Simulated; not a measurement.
# Sensitivity of the G0W0 gap of BN (P6_3/mmc)

Aim: change settings of a G0W0 run on BN (P6_3/mmc) and see what moves.

Calculated with an electronic-structure code; G0W0 on PBE, plane waves, PAW; PAW set soft_1.

**1. The structure**

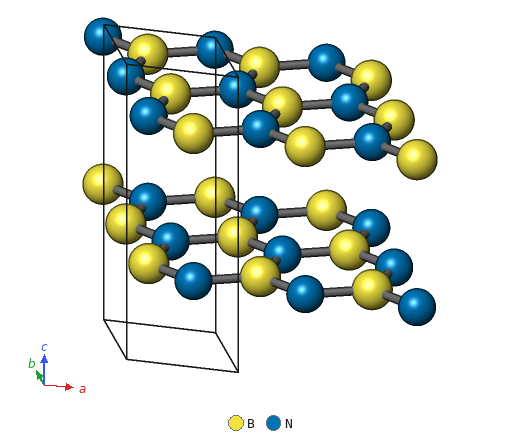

The starting structure, seen from a free direction (boron yellow, nitrogen blue). 3×3×1 cells are drawn.

Coordinates:

```
B N
1.0
     2.50399    0.00000    0.00000
    -1.25199    2.16852    0.00000
     0.00000    0.00000    6.66120
B N
2 2
Direct
  0.33333 0.66667 0.25000
  0.66667 0.33333 0.75000
  0.33333 0.66667 0.75000
  0.66667 0.33333 0.25000
```

The cell and positions come from the Crystallography Open Database and are kept as given unless a step says otherwise.

**2. The base run: 9×9×2 mesh, 82 empty bands, screening to 100 eV, PAW set soft_1 files**

G0W0 replaces the xc potential by the self-energy, built once from these orbitals. Only a window of levels is corrected, while the sums run over the empty bands that the input names. This step takes PAW set soft_1 files.

File input.yaml:

```yaml
crystal:
  lattice:
    - [2.50399, 0.0, 0.0]
    - [-1.251995, 2.1685189508, 0.0]
    - [0.0, 0.0, 6.6612]
  atoms:
    - { symbol: B, position: [0.3333333333, 0.6666666667, 0.25] }
    - { symbol: B, position: [0.6666666667, 0.3333333333, 0.75] }
    - { symbol: "N", position: [0.3333333333, 0.6666666667, 0.75] }
    - { symbol: "N", position: [0.6666666667, 0.3333333333, 0.25] }
kpoints:
  mp_grid: { grid: [9, 9, 2] }
hamiltonian:
  xc: pbe
  pseudopotentials: { kind: paw, paw: { folder: soft_1 } }
scf:
  occupations: { method: fixed }
gw:
  n_empty_bands: 82
  ecut_chi: 100
  qp_bands: [v2, c2]
  qp_kpoints: band_edges
  screening: { model: contour_deformation }
```

Started as:

```console
$ dft run input.yaml --threads 3 --pin off --max-ram 92160MiB --backend cuda --events-out ev --progress --plain --runs-dir out --devices 1 --max-vram 13GiB
```

Numbers of over 12 decimals in the logs are rounded to 6 here.

What it wrote:

```text
GPUs: using 1 of 1 available (devices: 1).
Engine: dft, x86_64-unknown-linux-gnu
Pseudopotentials: kind: paw
Pseudopotential: B, paw, valence charge 3, recommended cutoff 420 eV (normal), soft_1/B.paw
Pseudopotential: N, paw, valence charge 5, recommended cutoff 420 eV (normal), soft_1/N.paw
Functional definition: PBE
  parameter kappa = 0.804
  parameter beta = 0.066725
  exchange = pbe_x(kappa = kappa, mu = beta*pi^2/3)
  correlation = pbe_c(beta = beta)
device memory: the entry about to start is reckoned to put 0.4 GiB on a device that reports 32.3 GiB free (of which the cap on the GPU budget leaves the run 13.0 GiB)
GPU FFT provider: cuFFT
GPU libraries: cuBLAS 13.8.2, cuFFT 12.4.0, cuSOLVER 12.3.4
Crystal: 4 atoms, lattice volume = 36.170 Å³
Basis set: ecut = 420 eV, 713 PW (Γ)
Bands: 12, of which v1, the nominal top of the filled ones, is band 8 counted from 1 (7 counted from 0)
Symmetry: 24 space group operations
Space group: P63/mmc (ITA 194), of the structure as read, at distance tolerance 3.3e-5 Å
k-points: 24 of 162
Non-local potential: B, projectors of the file, l = 0: 2, l = 1: 2, l = 2: 1
Non-local potential: N, projectors of the file, l = 0: 2, l = 1: 2, l = 2: 1
PAW form: soft (Blöchl's): semilocal exchange-correlation on the pseudo side does not see the compensation charge
PAW one-centre angular grid: B, 110 points (default); XC on 64 Gauss nodes
PAW one-centre angular grid: N, 110 points (default); XC on 64 Gauss nodes
Initial density: superposition of atomic densities (chi_scale 0.1, normalization cell, long waves kept (reshape's long-wave potential 0.01 eV rms))
Initial wavefunctions: pseudopotential atomic-orbital guess
GPU buffer pool allocated for 14580 grid points (all kernels)
GPU transforms: local potential and band sums: pruned to the plane-wave sphere, on 18×18×45
Functional: x = pbe(κ = 0.804, μ = 0.219515), c = pbe(β = 0.066725)
SCF iter   1: F=—  HF=-1087.497042 eV  |F-HF|=—  |Δ(HF+E_count)|=         —  Δρ=1.46e-1  dr2=7.61e0  ethr=3.10e-3  ⟨swp⟩=4.8  Hψ=1563  notcnv=0  defer=34
preconditioner: auto → none  [insulator: Δε(μ)=5.895 eV  Ē_g=17.026 eV  n_scr=4 (ndim 8)  ℏωp=24.7 eV  f_vac=0.000  ε∞_Penn≈3.1]
SCF iter   2: F=—  HF=-1085.077628 eV  |F-HF|=—  |Δ(HF+E_count)|=    2.42e0  Δρ=6.88e-2  dr2=9.24e-1  ethr=3.10e-3  ⟨swp⟩=3.0  Hψ=809  notcnv=0  defer=45
SCF iter   3: F=—  HF=-1084.834212 eV  |F-HF|=—  |Δ(HF+E_count)|=   2.43e-1  Δρ=2.30e-2  dr2=1.07e-1  ethr=3.10e-3  ⟨swp⟩=2.7  Hψ=684  notcnv=0  defer=44
SCF iter   4: F=—  HF=-1084.823248 eV  |F-HF|=—  |Δ(HF+E_count)|=   1.10e-2  Δρ=8.37e-3  dr2=1.40e-2  ethr=6.66e-4  ⟨swp⟩=2.4  Hψ=370  notcnv=0  defer=48
[...]
E_nonlocal   = 86.214290
  E_hartree    = 224.833605
  E_xc         = -184.031673
  E_vxc        = -226.983632  (∫ρ·V_xc dr)
  E_paw        = -414.073850  (= ΣΔE_a)
  E_vpaw       = -47.577680  (= ΣTr[D̂ρ^β])
  E_aug_tail   = 0.001845  (compensation charges beyond the density's cutoff)
  E_ewald      = -497.875223
  E_smearing   = -0.000000  (= −TS)
  E_closure    = -0.000000  (closes the sum)
  Σ components = -1084.822846   (vs F -1084.822846, Δ=0.00e0)
--- Band table (eV; the first three rows and the last of 24) ---
  k-point 0: bands = [... 4 lower, 3.3774, 3.3774, 3.4127, 3.4127, 9.9486, 14.9873, 16.2806, 16.2806]
  k-point 1: bands = [... 4 lower, 3.3952, 3.3952, 3.3952, 3.3952, 12.2954, 12.2954, 16.3401, 16.3401]
  k-point 2: bands = [... 4 lower, 2.4186, 2.4498, 2.9331, 2.9753, 10.3765, 14.8127, 15.9887, 16.2866]
  k-point 23: bands = [... 4 lower, -2.4423, -2.4423, 4.7050, 4.7050, 9.3479, 9.3479, 16.7268, 16.7268]
--- G₀W₀: contour deformation, 6 samples at zero and on the imaginary axis and 1 off it, 162 q-points, 82 empty bands' worth ---
  eigenvalues of the whole cell's RPA ε∞ on this k-mesh (on a slab, of 1 + 4πα/V) = 2.5230, 4.5759, 4.5759; static W/v taken at q = 0 is 0.284287
  bands read: the sum over 90 bands ends inside a degenerate multiplet in 2 slots, whose members it reads at an even weight; the widest, k=1: bands 89 to 92 (counted from 1) at 2/4 each
  gw.qp_kpoints: band_edges: 12 of 24 stored k-points solved, in 2 passes; an edge of the gap read off the rows below is read off those points alone
    valence top: of the k-points left out ik 14 came nearest to being solved in a further pass, in band 8 (counted from 1, as in the quasiparticle table): it holds the edge there only if its correction is more favourable than any solved in that band by at least 0.891 eV; those differ by 0.193 eV
    conduction bottom: of the k-points left out ik 14 came nearest to being solved in a further pass, in band 9 (counted from 1, as in the quasiparticle table): it holds the edge there only if its correction is more favourable than any solved in that band by at least 0.780 eV; those differ by 0.632 eV
    ik  band        ε_KS         Σx   Σc(E_QP)       V_xc       Z   E_QP_lin       E_QP  E_QP is
     0     7      3.4127   -23.6353     3.5948   -19.2165  0.7961     2.5815     2.5887  root
     0     8      3.4127   -23.6353     3.5948   -19.2165  0.7961     2.5815     2.5887  root
     0     9      9.9486    -4.9328    -3.9012    -9.1464  0.8393    10.2618    10.2609  root
     0    10     14.9873    -7.8154    -5.3700   -14.3603  0.7594    16.1953    16.1623  root
     1     7      3.3952   -23.6211     3.6002   -19.1919  0.7960     2.5590     2.5662  root
     1     8      3.3952   -23.6211     3.6002   -19.1919  0.7960     2.5590     2.5662  root
     1     9     12.2954    -6.3539    -4.3392   -11.3795  0.8154    12.9874    12.9818  root
     1    10     12.2954    -6.3539    -4.3392   -11.3795  0.8154    12.9874    12.9818  root
[...]
23     7      4.7050   -20.6129     2.7395   -17.1997  0.7865     4.0265     4.0313  root
    23     8      4.7050   -20.6129     2.7395   -17.1997  0.7865     4.0265     4.0313  root
    23     9      9.3479    -6.1733    -4.4878   -11.5480  0.8109    10.2430    10.2348  root
    23    10      9.3479    -6.1733    -4.4878   -11.5480  0.8109    10.2430    10.2348  root
[key lines of the parts left out:]
SCF converged after 7 iterations
Free energy (F): -1084.822846 eV
Fermi energy:    4.705022 eV
```

It took 26 s on 1 × NVIDIA H100 80GB HBM3 (shared by 6 runs) with 3 threads of AMD EPYC 7R13 (Zen 3), shared host; peak memory 1.1 GiB; 33 s of CPU time.

In the SCF lines HF is the Harris–Foulkes energy and dr2 the Hartree energy of the density residual, in eV; the loop may stop once dr2 is under the threshold and the program's other checks hold. Hψ counts applications of the Hamiltonian.

This step gave:

```
bands summed                                 : 90
RPA ε∞ on this mesh (eigenvalues)            : 2.523, 4.576, 4.576
plane waves in the screening matrix          : 83
q-points in the mesh                         : 162
G0W0 gap on the mesh                         : 5.853 eV
k of the valence top                         : 0.3333, 0.3333, -0.5
k of the conduction bottom                   : 0.1111, 0.4444, 0
starting gap on the mesh                     : 4.400 eV
Z at the valence top                         : 0.7865
Z at the conduction bottom                   : 0.8186
least direct G0W0 gap on the computed points : 6.198 eV
```

The gap on the mesh goes from 4.40 eV to 5.85 eV, a correction of +1.45 eV. Between the two edge states, bare exchange in place of the xc potential would open the gap by 8.50 eV, and correlation takes back 7.04 eV.

**3. Variant: guard bands**

Changes to input.yaml since step 2:

```diff
@@ -18,4 +18,4 @@
 gw:
-  n_empty_bands: 82
-  ecut_chi: 100
+  n_empty_bands: 58
+  ecut_chi: 80
   qp_bands: [v2, c2]
@@ -23 +23,2 @@
   screening: { model: contour_deformation }
+  n_guard_bands: 2
```

What it wrote:

```text
GPUs: using 1 of 1 available (devices: 1).
[...]
GPU FFT provider: cuFFT
GPU libraries: cuBLAS 13.8.2, cuFFT 12.4.0, cuSOLVER 12.3.4
Crystal: 4 atoms, lattice volume = 36.170 Å³
Basis set: ecut = 420 eV, 713 PW (Γ)
Bands: 12, of which v1, the nominal top of the filled ones, is band 8 counted from 1 (7 counted from 0)
[... 1 set-up line as in the run before ...]
[...]
k-points: 24 of 162
[...]
GPU buffer pool allocated for 14580 grid points (all kernels)
[...]
SCF iter   1: F=—  HF=-1087.497042 eV  |F-HF|=—  |Δ(HF+E_count)|=         —  Δρ=1.46e-1  dr2=7.61e0  ethr=3.10e-3  ⟨swp⟩=4.8  Hψ=1563  notcnv=0  defer=34
[...]
SCF iter   7: F=-1084.822846 eV  HF=-1084.822846 eV  |F-HF|=7.07e-9  |Δ(HF+E_count)|=   1.04e-6  Δρ=5.72e-6  dr2=7.97e-9  ethr=6.25e-10  ⟨swp⟩=3.4  Hψ=1511  notcnv=0
SCF 1 converged in 7 iterations: F = -1084.822846 eV  dr2 = 7.97e-9
[...]
NSCF: frozen V_eff on 24 k-points, pencils in batches of 32, up to order 48
[...]
G₀W₀ screening: q 1/24
[... further progress lines ...]
[...]
NSCF: frozen V_eff on 1 k-points
[...]
SCF converged after 7 iterations
Free energy (F): -1084.822846 eV
[...]
Internal energy: -1084.822846 eV  (E = F + TS)
E sigma→0 (E₀):  -1084.822846 eV
Fermi energy:    4.705022 eV
[...]
--- Band table (eV; the first three rows and the last of 24) ---
  k-point 0: bands = [... 4 lower, 3.3774, 3.3774, 3.4127, 3.4127, 9.9486, 14.9873, 16.2806, 16.2806]
  k-point 1: bands = [... 4 lower, 3.3952, 3.3952, 3.3952, 3.3952, 12.2954, 12.2954, 16.3401, 16.3401]
  k-point 2: bands = [... 4 lower, 2.4186, 2.4498, 2.9331, 2.9753, 10.3765, 14.8127, 15.9887, 16.2866]
  k-point 23: bands = [... 4 lower, -2.4423, -2.4423, 4.7050, 4.7050, 9.3479, 9.3479, 16.7268, 16.7268]
[...]
0     7      3.4127   -23.6353     3.7910   -19.2165  0.7974     2.7808     2.7849  root
     0     8      3.4127   -23.6353     3.7910   -19.2165  0.7974     2.7808     2.7849  root
     0     9      9.9486    -4.9328    -3.8689    -9.1464  0.8400    10.2943    10.2932  root
     0    10     14.9873    -7.8154    -5.2238   -14.3603  0.7612    16.3521    16.3084  root
     1     7      3.3952   -23.6211     3.7961   -19.1919  0.7973     2.7580     2.7622  root
     1     8      3.3952   -23.6211     3.7961   -19.1919  0.7973     2.7580     2.7622  root
     1     9     12.2954    -6.3539    -4.2671   -11.3795  0.8167    13.0609    13.0539  root
     1    10     12.2954    -6.3539    -4.2671   -11.3795  0.8167    13.0609    13.0539  root
[...]
23     7      4.7050   -20.6129     2.8805   -17.1997  0.7893     4.1694     4.1723  root
    23     8      4.7050   -20.6129     2.8805   -17.1997  0.7893     4.1694     4.1723  root
    23     9      9.3479    -6.1733    -4.3755   -11.5480  0.8123    10.3577    10.3471  root
    23    10      9.3479    -6.1733    -4.3755   -11.5480  0.8123    10.3577    10.3471  root
```

Elapsed: 19 s, on 1 × NVIDIA H100 80GB HBM3 (shared by 6 runs) with 3 threads; peak memory 0.99 GiB.

The G0W0 gap on the mesh is 5.815 eV.

Against the base:

```tsv
setting	base	variant
empty bands	82	58
screening cutoff (eV)	100	80
n guard bands	-	2
```

```tsv
quantity	variant	base
starting gap on the mesh	4.400	4.400
G0W0 gap on the mesh	5.815	5.853
least direct G0W0 gap on the computed points	6.164	6.198
Z at the valence top	0.789	0.786
Z at the conduction bottom	0.820	0.819
```

**4. Variant: wider window of levels**

Changes to input.yaml since step 3:

```diff
@@ -18,7 +18,6 @@
 gw:
-  n_empty_bands: 58
-  ecut_chi: 80
-  qp_bands: [v2, c2]
-  qp_kpoints: band_edges
+  n_empty_bands: 82
+  ecut_chi: 100
+  qp_bands: [v8, c6]
+  qp_kpoints: [[0, 0, 0]]
   screening: { model: contour_deformation }
-  n_guard_bands: 2
```

What it wrote:

```text
GPUs: using 1 of 1 available (devices: 1).
[...]
GPU FFT provider: cuFFT
GPU libraries: cuBLAS 13.8.2, cuFFT 12.4.0, cuSOLVER 12.3.4
Crystal: 4 atoms, lattice volume = 36.170 Å³
Basis set: ecut = 420 eV, 713 PW (Γ)
Bands: 12, of which v1, the nominal top of the filled ones, is band 8 counted from 1 (7 counted from 0)
[... 1 set-up line as in the run before ...]
[...]
k-points: 24 of 162
[...]
GPU buffer pool allocated for 14580 grid points (all kernels)
[...]
SCF iter   1: F=—  HF=-1087.497042 eV  |F-HF|=—  |Δ(HF+E_count)|=         —  Δρ=1.46e-1  dr2=7.61e0  ethr=3.10e-3  ⟨swp⟩=4.8  Hψ=1563  notcnv=0  defer=34
[...]
SCF iter   7: F=-1084.822846 eV  HF=-1084.822846 eV  |F-HF|=7.07e-9  |Δ(HF+E_count)|=   1.04e-6  Δρ=5.72e-6  dr2=7.97e-9  ethr=6.25e-10  ⟨swp⟩=3.4  Hψ=1511  notcnv=0
SCF 1 converged in 7 iterations: F = -1084.822846 eV  dr2 = 7.97e-9
[...]
G₀W₀ screening: q 1/24
[... further progress lines ...]
[...]
SCF converged after 7 iterations
Free energy (F): -1084.822846 eV
[...]
Internal energy: -1084.822846 eV  (E = F + TS)
E sigma→0 (E₀):  -1084.822846 eV
Fermi energy:    4.705022 eV
[...]
--- Band table (eV; the first three rows and the last of 24) ---
  k-point 0: bands = [... 4 lower, 3.3774, 3.3774, 3.4127, 3.4127, 9.9486, 14.9873, 16.2806, 16.2806]
  k-point 1: bands = [... 4 lower, 3.3952, 3.3952, 3.3952, 3.3952, 12.2954, 12.2954, 16.3401, 16.3401]
  k-point 2: bands = [... 4 lower, 2.4186, 2.4498, 2.9331, 2.9753, 10.3765, 14.8127, 15.9887, 16.2866]
  k-point 23: bands = [... 4 lower, -2.4423, -2.4423, 4.7050, 4.7050, 9.3479, 9.3479, 16.7268, 16.7268]
[...]
0     1    -13.0857   -28.2918     9.1267   -17.6211  0.7049   -14.6591   -14.6298  root
     0     2    -12.7984   -28.6138     9.0798   -18.0153  0.7038   -14.3440   -14.3171  root
     0     3     -1.4927   -18.6513     4.7483   -12.7748  0.7065    -2.6870    -2.6209  root
     0     4      0.5986   -20.1151     4.0843   -14.9984  0.7364    -0.4551    -0.4337  root
     0     5      3.3774   -23.6062     3.6045   -19.1685  0.7959     2.5368     2.5441  root
     0     6      3.3774   -23.6062     3.6045   -19.1685  0.7959     2.5368     2.5441  root
     0     7      3.4127   -23.6353     3.5948   -19.2165  0.7961     2.5815     2.5887  root
     0     8      3.4127   -23.6353     3.5948   -19.2165  0.7961     2.5815     2.5887  root
     0     9      9.9486    -4.9328    -3.9012    -9.1464  0.8393    10.2618    10.2609  root
     0    10     14.9873    -7.8154    -5.3700   -14.3603  0.7594    16.1953    16.1623  root
     0    11     16.2806    -8.1016    -5.1713   -15.0489  0.8114    18.0951    18.0566  root
     0    12     16.2806    -8.1016    -5.1713   -15.0489  0.8114    18.0951    18.0566  root
     0    13     16.4010    -8.1852    -5.2133   -15.2017  0.8100    18.2440    18.2042  root
     0    14     16.4010    -8.1852    -5.2133   -15.2017  0.8100    18.2440    18.2042  root
```

Elapsed: 19 s, on 1 × NVIDIA H100 80GB HBM3 (shared by 6 runs) with 3 threads; peak memory 1 GiB.

Absolute levels on the run's own zero. QP, by row:

```tsv
k index	band	KS (eV)	Sigma_x (eV)	Sigma_c (eV)	Vxc (eV)	Z	QP linearised (eV)	QP (eV)	source	doubts
0	1	-13.09	-28.29	9.127	-17.62	0.7049	-14.66	-14.63	root	
0	2	-12.8	-28.61	9.08	-18.02	0.7038	-14.34	-14.32	root	
0	3	-1.493	-18.65	4.748	-12.77	0.7065	-2.687	-2.621	root	
0	4	0.5986	-20.12	4.084	-15	0.7364	-0.4551	-0.4337	root	
0	5	3.377	-23.61	3.604	-19.17	0.7959	2.537	2.544	root	
0	6	3.377	-23.61	3.604	-19.17	0.7959	2.537	2.544	root	
0	7	3.413	-23.64	3.595	-19.22	0.7961	2.582	2.589	root	
0	8	3.413	-23.64	3.595	-19.22	0.7961	2.582	2.589	root	
0	9	9.949	-4.933	-3.901	-9.146	0.8393	10.26	10.26	root	
0	10	14.99	-7.815	-5.37	-14.36	0.7594	16.2	16.16	root	
0	11	16.28	-8.102	-5.171	-15.05	0.8114	18.1	18.06	root	
0	12	16.28	-8.102	-5.171	-15.05	0.8114	18.1	18.06	root	
0	13	16.4	-8.185	-5.213	-15.2	0.81	18.24	18.2	root	
0	14	16.4	-8.185	-5.213	-15.2	0.81	18.24	18.2	root
```

Against the base:

```tsv
setting	base	variant
levels asked	v2 to c2	v8 to c6
points asked	band edges	[[0, 0, 0]]
```

**5. Summary of results**

| Quantity | Value |
| --- | --- |
| base | 5.85 eV, 26 s |
| guard bands | 5.82 eV, 19 s |
| wider window of levels | direct gap at the listed points 7.67 eV, 19 s |

**Reading.** Guard bands: the gap moves by −0.04 eV. The variant differs from the base in empty bands, screening cutoff and n guard bands together, so the change can't be laid to one of them. Wider window of levels: only the listed points were computed; the least direct gap there is 7.67 eV, with levels asked and points asked changed against the base. All runs here use a coarse mesh and modest cutoffs; they test settings and are not final values. The 9×9×2 mesh is coarse for this cell (its supercell is 13 Å along the shortest edge). The RPA ε∞ on it, from the PBE start, is 2.52 and 4.58; such meshes misread the long-range screening, most where the gap is narrow.

[Paths, hosts, dates, memory and timing lines, banners, echoed tables and standing remarks are left out of the program output.]

[Logs are printed without paths, hosts, clocks, repeated set-up lines and the standing remarks that a program may print on its own settings, such as how far it seeks lower states.]

[Runs of the session that timed out or met a known fault of the program may be left out.]

[Cells called generated may have been cut or substituted from an entry of the Crystallography Open Database or the Materials Project.]

[Hosts, paths, dates, database ids (printed as entryN), source tags and the programs' standing remarks are cut or masked in the printed files.]
